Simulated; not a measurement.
**Formation energy and levels of the vacancy V_Sr in SrO (Fm-3m)**

Aim: at which Fermi levels does V_Sr in SrO (Fm-3m) change its charge? The model is a cell of 54 host atoms with 1 Sr taken out.

Main program and level: unnamed code; place-levels on r2SCAN runs: charge-transition levels and formation energies with image-charge correction and potential alignment at the atomic sites; PAW set soft_1.

**1. Starting point**

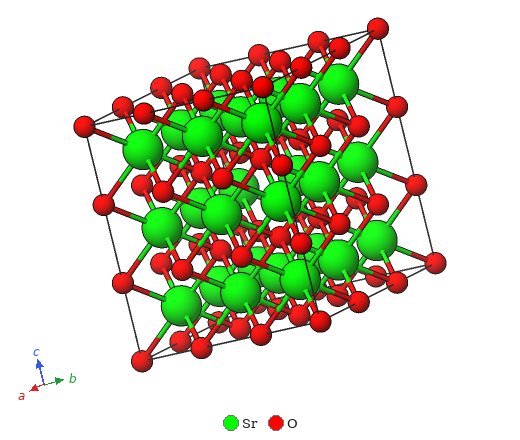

The starting structure, seen slightly off an axis (strontium green, oxygen red). Bonds to atoms that aren't drawn are left out. Some periodic images of atoms are drawn too.

The cell holds 53 atoms: 26 Sr and 27 O. Its edges and angles: a = 10.947 Å, b = 10.947 Å, c = 10.947 Å, α = 60.0°, β = 60.0°, γ = 60.0°. It derives from SrO (space group Fm-3m). Nearest the centre at fractional (0.500, 0.500, 0.500): O29 at 2.58 Å, O45 at 2.58 Å, O35 at 2.58 Å, O51 at 2.58 Å, O47 at 2.58 Å, O33 at 2.58 Å, Sr9 at 3.65 Å, Sr11 at 3.65 Å.

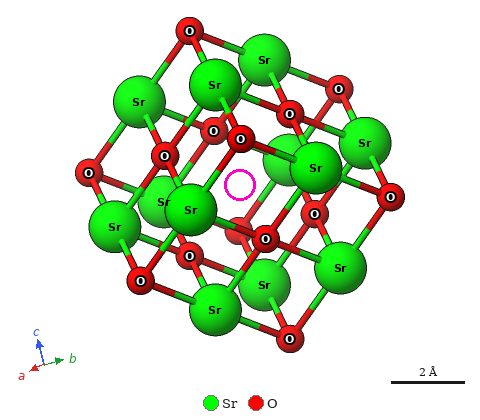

The atoms within 5 Å of the centre. A ring marks the centre wherever it is empty.

The host's dielectric constants go in as inputs: 3.86 for the electrons alone, 21.43 with the ions, computed on the host (DFPT, PBEsol, on the r2SCAN cell), and a cell off the functional's own equilibrium shifts the ionic part.

The cell's shortest repeat is 10.9 Å.

**2. Charge states**

Levels follow from differences of total energies between charge states, each relaxed by itself.

Random displacements of about 0.05 Å break the site symmetry at the start, so that the relaxation can reach a distorted minimum if there is one. Forces are taken at one point at (¼, ¼, ¼). The cell holds 2 electrons more than the neutral one, with a uniform background that keeps it neutral on the whole.

The sampling was tested on the host first: at the k-points planned (1x1x1 shifted 0.25 0.25 0.25) its energy lies 0.003 eV an atom from the dense-mesh value, under the bound of 0.02 eV set for this test; that bounds the host's error, not the defect's.

One of the inputs; charge, spin and start change from state to state.

qm2.relax/input.yaml

```yaml
crystal:
  lattice:
    - [0.0, 7.74040792, 7.74040792]
    - [7.74040792, 0.0, 7.74040792]
    - [7.74040792, 7.74040792, 0.0]
  atoms:
    - { symbol: Sr, position: [0.16666667, 0.16666667, 0.16666667] }
    - { symbol: O, position: [0.0, 0.0, 0.0] }
[... 6 atom lines left out ...]
    - { symbol: Sr, position: [0.16666667, 0.5, 0.5] }
    - { symbol: O, position: [0.0, 0.33333333, 0.33333333] }
    - { symbol: Sr, position: [0.16666667, 0.5, 0.83333333] }
[... 3 atom lines left out ...]
    - { symbol: Sr, position: [0.16666667, 0.83333333, 0.5] }
[... 2 atom lines left out ...]
    - { symbol: O, position: [0.0, 0.66666667, 0.66666667] }
[... 2 atom lines left out ...]
    - { symbol: Sr, position: [0.5, 0.16666667, 0.5] }
[... 1 atom line left out ...]
    - { symbol: Sr, position: [0.5, 0.16666667, 0.83333333] }
[... 1 atom line left out ...]
    - { symbol: Sr, position: [0.5, 0.5, 0.16666667] }
[... 2 atom lines left out ...]
    - { symbol: Sr, position: [0.5, 0.5, 0.83333333] }
    - { symbol: O, position: [0.33333333, 0.33333333, 0.66666667] }
    - { symbol: Sr, position: [0.5, 0.83333333, 0.16666667] }
[... 1 atom line left out ...]
    - { symbol: Sr, position: [0.5, 0.83333333, 0.5] }
    - { symbol: O, position: [0.33333333, 0.66666667, 0.33333333] }
[... 1 atom line left out ...]
    - { symbol: O, position: [0.33333333, 0.66666667, 0.66666667] }
[... 2 atom lines left out ...]
    - { symbol: Sr, position: [0.83333333, 0.16666667, 0.5] }
[... 3 atom lines left out ...]
    - { symbol: Sr, position: [0.83333333, 0.5, 0.16666667] }
[... 1 atom line left out ...]
    - { symbol: Sr, position: [0.83333333, 0.5, 0.5] }
    - { symbol: O, position: [0.66666667, 0.33333333, 0.33333333] }
[... 1 atom line left out ...]
    - { symbol: O, position: [0.66666667, 0.33333333, 0.66666667] }
[... 3 atom lines left out ...]
    - { symbol: O, position: [0.66666667, 0.66666667, 0.33333333] }
[... 1 atom line left out ...]
    - { symbol: O, position: [0.66666667, 0.66666667, 0.66666667] }
  host:
    repeats: [3, 3, 3]
    atoms:
      - { symbol: Sr, position: [0.5, 0.5, 0.5] }
      - { symbol: O, position: [0.0, 0.0, 0.0] }
total_charge: -2
basis:
  ecutwfc: 500
  xc_grid: 2
hamiltonian:
  xc: r2scan
  pseudopotentials: { kind: paw, paw: { folder: soft_1 } }
kpoints:
  mp_grid: { grid: [1, 1, 1], shift: [0.25, 0.25, 0.25] }
scf:
  occupations: { method: fixed }
  max_iter: 80
output:
  forces: true
  charged_corrections:
    epsilon: 3.86
    static_epsilon: 21.43
    defect_position: [0.5, 0.5, 0.5]
relax:
  f_tol: 0.02
  max_steps: 80
  random_displacement: { amplitude: 0.05, seed: 8220 }
checkpoint:
  write: "../qm2.relax.run"
  compress: false
  write_wavefunctions: true
  write_every: 100000
```

The run is started by

```console
> dft run input.yaml --threads 4 --pin off --max-ram 15073MiB --backend cpu --events-out ev --progress --plain --runs-dir out
```

The relaxed structure is kept and the sampling changed to a 2×2×2 shifted mesh.

The run of this state that the levels use, under r2SCAN:

qm2.point/input.yaml

```yaml
crystal:
  checkpoint: "../qm2.relax.run"
  host: checkpoint
total_charge: -2
basis:
  ecutwfc: 500
  xc_grid: 2
hamiltonian:
  xc: r2scan
  pseudopotentials: { kind: paw, paw: { folder: soft_1 } }
kpoints:
  mp_grid: { grid: [2, 2, 2], shift: [0.5, 0.5, 0.5] }
scf:
  occupations: { method: fermi_dirac, width: 0.01 }
  max_iter: 80
output:
  forces: true
  eigenvalues: true
  charged_corrections:
    epsilon: 3.86
    static_epsilon: 21.43
    defect_position: [0.5, 0.5, 0.5]
  eigenstates: { localisation: true }
  populations: true
checkpoint:
  read: "../qm2.relax.run"
  write: "../qm2.point.run"
  compress: false
  write_wavefunctions: false
  write_every: 100000
```

Relaxations under r2SCAN at one point at (¼, ¼, ¼); times on 4 threads of Arm Neoverse V1, shared host:

```tsv
charge	moment (μB)	occupations	outcome	steps	largest displacement against the far atoms (Å)	time
−2	0	fixed	converged	5	0.21	2.3 min
−1	1	fixed	converged	5	0.21	8.3 min
0	0	fixed	not converged	-	-	1.9 min
0	0	fermi-dirac	converged	4	0.22	3.1 min
0	2	fixed	converged	5	0.21	6.7 min
+1	1	fixed	converged	5	0.21	10 min
+1	3	fixed	converged	4	0.21	7.3 min
```

Single points under r2SCAN at a 2×2×2 shifted mesh; times on 4 threads of Arm Neoverse V1, shared host:

```tsv
charge	moment (μB)	occupations	outcome	time
−2	0	fermi-dirac	converged	2.4 min
−1	1	fermi-dirac	converged	6.6 min
0	0	fermi-dirac	converged	2.9 min
0	2	fermi-dirac	converged	6.4 min
+1	1	fermi-dirac	converged	7.9 min
+1	3	fermi-dirac	converged	8.4 min
```

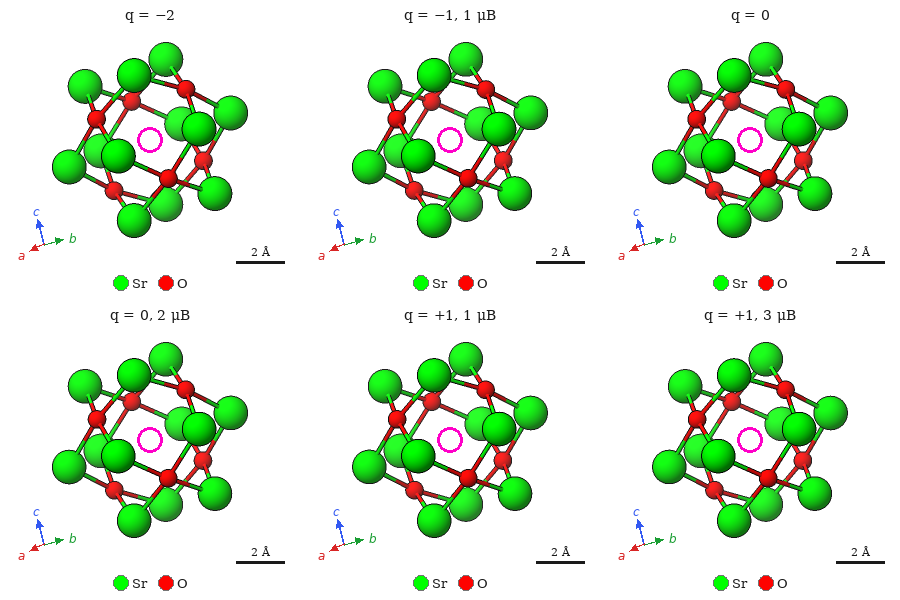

The structures near the centre after relaxation with r2SCAN, by charge. A ring marks the centre wherever it is empty.

Distances (Å) from the ideal centre to the nearest atoms after relaxation with r2SCAN:

```tsv
charge	moment (μB)	1.	2.	3.	4.	5.	6.
−2	0	O 2.79	O 2.79	O 2.79	O 2.80	O 2.80	O 2.80
−1	1	O 2.79	O 2.79	O 2.79	O 2.79	O 2.80	O 2.80
0	0	O 2.79	O 2.79	O 2.80	O 2.80	O 2.80	O 2.80
0	2	O 2.79	O 2.79	O 2.79	O 2.79	O 2.79	O 2.79
+1	1	O 2.78	O 2.79	O 2.79	O 2.79	O 2.79	O 2.80
+1	3	O 2.79	O 2.79	O 2.79	O 2.79	O 2.79	O 2.80
```

**3. Levels against the band edges, r2SCAN**

A charged cell interacts with its images and the background, and its potential has another zero than the host's. place-levels removes the first by a point-charge model, screened by the static dielectric constant since the ions have relaxed around the charge, and the second by comparing potentials at atoms far from the defect.

The host is a run of the defect-free crystal in the same cutoffs, grids and k-points, so that basis and sampling errors cancel in part in the differences. Its band edges come from a run of the primitive cell that searches the zone for them. Chemical potentials are energies per atom of Sr (fcc), run with the same functional and cutoff.

levels.point.yaml

```yaml
host:
  run: host.point.run
  levels_from: { run: edges.point.run }
states: [qm2.point.run, qm1_M1.point.run, q0.point.run, q0_M2.point.run, qp1_M1.point.run, qp1_M3.point.run]
geometry_from:
  qm2.point.run: qm2.relax.run
  qm1_M1.point.run: qm1_M1.relax.run
  q0.point.run: q0.relax_smeared.run
  q0_M2.point.run: q0_M2.relax.run
  qp1_M1.point.run: qp1_M1.relax.run
  qp1_M3.point.run: qp1_M3.relax.run
chemical_potentials:
  Sr:
    energy: -3555.131429
    dataset: "<sha256 of the dataset>"
epsilon: 3.86
static_epsilon: 21.43
vertical:
  - { from: qm2.point.run, to: qm2.point_neutral.run }
  - { from: qm1_M1.point.run, to: qm1_M1.point_neutral.run }
  - { from: qp1_M1.point.run, to: qp1_M1.point_neutral.run }
  - { from: qp1_M3.point.run, to: qp1_M3.point_neutral.run }
```

The run is started by

```console
> dft place-levels levels.point.yaml -- --threads 4 --pin off --max-ram 15073MiB
```

Numbers of over 12 decimals in the logs are rounded to 6 here.

The program printed:

```text
[... repeated set-up lines and file paths are left out, and long positions are rounded to six places ...]
(+1/0) 0.000 eV above the valence edge (-0.086 eV without the band-filling correction), 3.799 eV under the conduction edge
(0/-1) 0.134 eV above the valence edge, 3.665 eV under the conduction edge
(-1/-2) 0.397 eV above the valence edge, 3.402 eV under the conduction edge
formation energy of charge +1: +8.391 eV with the Fermi level at the valence edge
formation energy of charge 0: +8.391 eV with the Fermi level at the valence edge
formation energy of charge -1: +8.525 eV with the Fermi level at the valence edge
formation energy of charge -2: +8.922 eV with the Fermi level at the valence edge
vertical -2 to 0: no energy, since no alignment is typed
  the change from vertical[0].from (qm2.point.run) to vertical[0].to (qm2.point_neutral.run): by its potential at epsilon 3.86 it stands at 0.501 0.500 0.499, with an rms radius of about 6.9 Å (4.0 4.0 4.0 Å across the planes of the cell's vectors); [...]
vertical -1 to 0: no energy, since no alignment is typed
[...]
vertical[0].to (qm2.point_neutral.run): levels filled in part (TS 0.023 eV): its energy is of no whole electron's
  vertical[1].from (qm1_M1.point.run): levels filled in part (TS 0.008 eV): its energy is of no whole electron's
  of vertical[1].from (qm1_M1.point.run): stability_check_not_made; [...]
  vertical[1].to (qm1_M1.point_neutral.run): levels filled in part (TS 0.022 eV): its energy is of no whole electron's
  vertical[2].from (qp1_M1.point.run): levels filled in part (TS 0.007 eV): its energy is of no whole electron's
  of vertical[2].from (qp1_M1.point.run): its moments are held at its close (magnetization.spin_locking), by a field of 0.002 eV a Bohr magneton, and its energy and levels are of the state that this holds: a run that lets them go can end lower; [...]
  vertical[2].to (qp1_M1.point_neutral.run): levels filled in part (TS 0.021 eV): its energy is of no whole electron's
  vertical[3].from (qp1_M3.point.run): levels filled in part (TS 0.010 eV): its energy is of no whole electron's
  of vertical[3].from (qp1_M3.point.run): stability_check_not_made; [...]
  vertical[3].to (qp1_M3.point_neutral.run): levels filled in part (TS 0.021 eV): its energy is of no whole electron's
```

Wall time 0.78 s (4 threads of Arm Neoverse V1, shared host).

Levels between the charges placed, in eV above the valence top:

```tsv
	gap (eV)	(+1/0)	(0/−1)	(−1/−2)
r2SCAN	3.80	0.00	0.13	0.40
```

Corrections by state:

```tsv
charge	moment (μB)	image terms and alignment (eV)	band filling (eV)	ε used	over the lowest of its charge, as the program ranks them, band filling apart (eV)
+1	3.0	-0.448	-0.086	21.43	0.000
0	2.0	0.000	-	-	0.000
−1	1.0	0.549	-	21.43	0.000
−2	0.0	1.251	-	21.43	0.000
+1	1.0	-0.443	-	21.43	0.029
0	0.0	0.000	-	-	0.185
```

The charged structures listed were also run neutral, and place-levels reads from each pair, by the potential or the spins, how wide the charge is by which they differ; that can be the carrier of either run.

```tsv
charge	rms radius (Å)	spread where it is widest against the cell (Å)	wide from (Å)	reading
+1	4.4	2.56	1.55	wide
−1	5.8	3.35	1.55	wide
−2	6.9	3.97	1.55	wide
```

The neutral runs of these pairs need not share the spin of the lowest neutral state, and very wide values only mean spread over the cell.

From the program's caveats on the states, each cut to its opening words:

- charge +1 (3 μB): it parts from the run at its places by a charge that spreads by about 2.6 Å along one vector (1.5 Å or more is wide), by its potential at epsilon 3.86, taken [...]
- charge +1 (3 μB): a band-filling correction moves a carrier to the host's band edge, which changes its energy by -0.086 eV
- charge +1 (3 μB), 0 (2 μB), −1 (1 μB), −2, +1 (1 μB), 0: its alignment with the host at atomic sites is doubtful: the cell is too small to show whether the defect's potential has decayed: take a larger one
- charge +1 (3 μB), 0 (2 μB), −1 (1 μB), +1 (1 μB): flagged: stability check not made
- charge −1 (1 μB): it parts from the run at its places by a charge that spreads by about 3.4 Å along one vector (1.5 Å or more is wide), by its potential at epsilon 3.86, taken [...]
- charge −2: it parts from the run at its places by a charge that spreads by about 4 Å along one vector (1.5 Å or more is wide), by its potential at epsilon 3.86, taken for [...]
- charge +1 (1 μB): it parts from the run at its places by a charge that spreads by about 2.1 Å along one vector (1.5 Å or more is wide), by the spins about the atoms, where the [...]
- charge +1 (1 μB): its moments are held at its close (magnetization.spin_locking), by a field of 0.002 eV a Bohr magneton, and its energy and levels are of the state that this [...]

The host's formation energy from the elements is -2.976 eV per atom; it sets how far the chemical potentials can move.

Limit set by the element alone; other compounds of these elements are not counted. Chemical potentials from the elements' reference states: O 0.00 eV, Sr -5.95 eV. Formation energies (O-rich), with the Fermi level at the valence top and at the conduction bottom (gap 3.80 eV):

```tsv
charge	at valence top (eV)	at conduction bottom (eV)	correction included (eV)
+1	2.44	6.24	-0.53
0	2.44	2.44	0.00
−1	2.57	-1.22	0.55
−2	2.97	-4.63	1.25
```

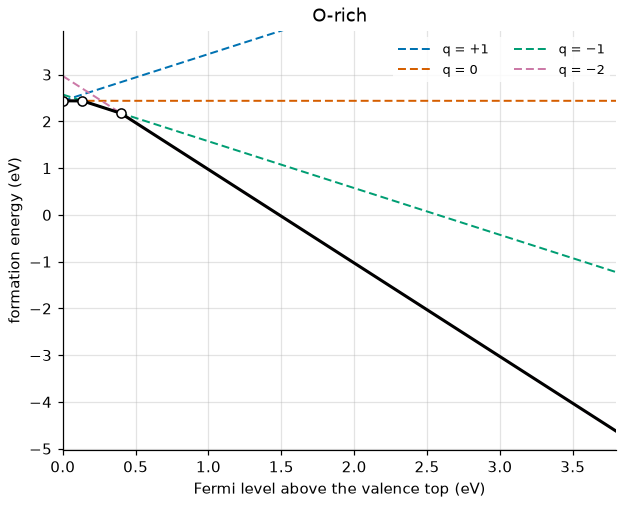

Formation energy against Fermi level; the thick line follows the lowest charge state and circles mark the transition levels.

Limit set by the element alone; other compounds of these elements are not counted. Chemical potentials from the elements' reference states: Sr 0.00 eV, O -5.95 eV. Formation energies (Sr-rich), with the Fermi level at the valence top and at the conduction bottom (gap 3.80 eV):

```tsv
charge	at valence top (eV)	at conduction bottom (eV)	correction included (eV)
+1	8.39	12.19	-0.53
0	8.39	8.39	0.00
−1	8.53	4.73	0.55
−2	8.92	1.32	1.25
```

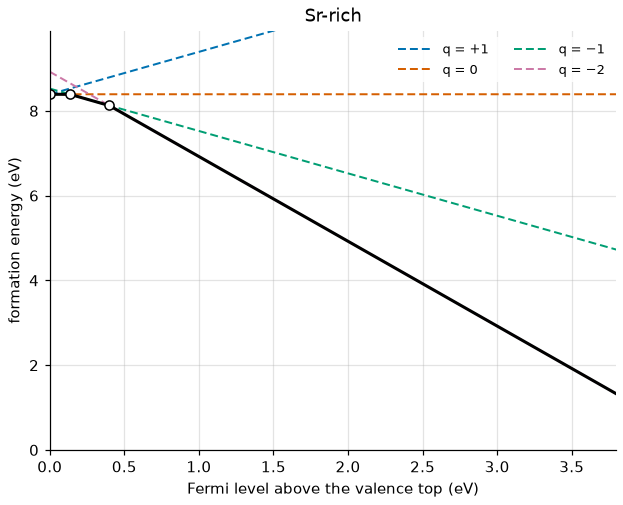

Formation energy against Fermi level; the thick line follows the lowest charge state and circles mark the transition levels.

The charge transition levels (eV, zero at the valence-band top of the host):

```tsv
	conduction bottom	valence top
V_Sr	3.80	0.00
```

```tsv
	level	energy (eV)
V_Sr	(+1/0)	0.00
V_Sr	(0/−1)	0.13
V_Sr	(−1/−2)	0.40
```

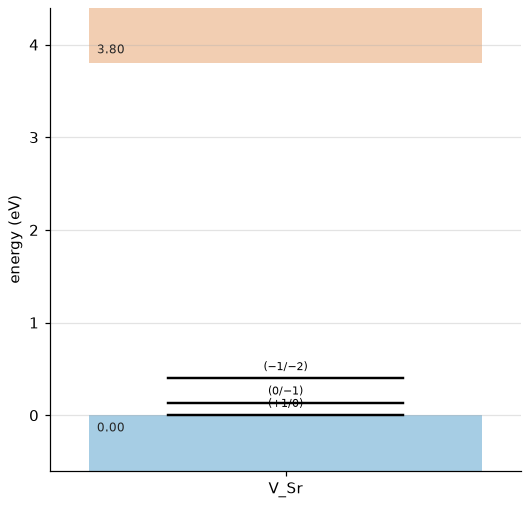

Charge transition levels. Shaded: valence and conduction bands.

**4. Summary of results**

```
gap of the host                                                          : 3.80 eV (r2SCAN)
level (plus 1/0)                                                         : 0.00 eV above the valence top (-0.09 eV above the valence top without the band-filling term)
level (0/minus 1)                                                        : 0.13 eV above the valence top
level (minus 1/minus 2)                                                  : 0.40 eV above the valence top
lowest of the charges placed, just above the valence top (0.02 eV)       : 0
lowest of the charges placed, just below the conduction bottom (0.02 eV) : −2
lowest formation energy at mid-gap of the charges run, O-rich            : -0.83 eV
lowest formation energy at mid-gap of the charges run, Sr-rich           : 5.12 eV
```

**Reading.** Of the charges placed (−2, −1, 0 and +1), the lowest changes at 0.13 eV (0/−1) and 0.40 eV (−1/−2) above the valence top, in a gap of 3.80 eV. (0/−1) and (−1/−2) lie nearer to a band edge than the share of the finite-size correction in them (0.55 and 0.70 eV), and that correction holds for a localised charge alone. (0/−1) lies 0.13 eV from a band edge, less than the doubt on such levels. Charges below −2 were not placed, so these runs say nothing of levels that involve them. States placed: +1 at 3 μB and 1 μB; 0 at 2 μB and 0 μB; −1 at 1 μB; −2 at 0 μB. Other spin states or structures, where not listed, weren't placed. The program finds carriers beyond a band edge of the host and adds a band-filling term at charge +1 (-0.09 eV); steps to such a charge show no bound level, and a defect level inside a band would be read the same way. The program doubts the alignment of potentials for at least one state, a sign that the cell is small. Keep in mind: r2SCAN makes the gap too small and tends to spread out bound carriers; where a gas molecule sets a chemical potential or the host's formation energy, its binding is uncorrected.

[Logs are printed without paths, hosts, clocks, repeated set-up lines and the standing remarks that a program may print on its own settings, such as how far it seeks lower states.]

[Hosts, paths, dates, database ids (printed as entryN), source tags and the programs' standing remarks are cut or masked in the printed files.]

[Where a table of states has a column of steps, it counts the stored structures, which are thinned; the runs took as many ionic steps or more.]

[A defect's name tells the site on which it was built; relaxed atoms can leave that site.]

[For some hosts the program warned that the k-mesh of the response run may be too coarse for force constants and the static dielectric constant; such warnings are not shown here.]
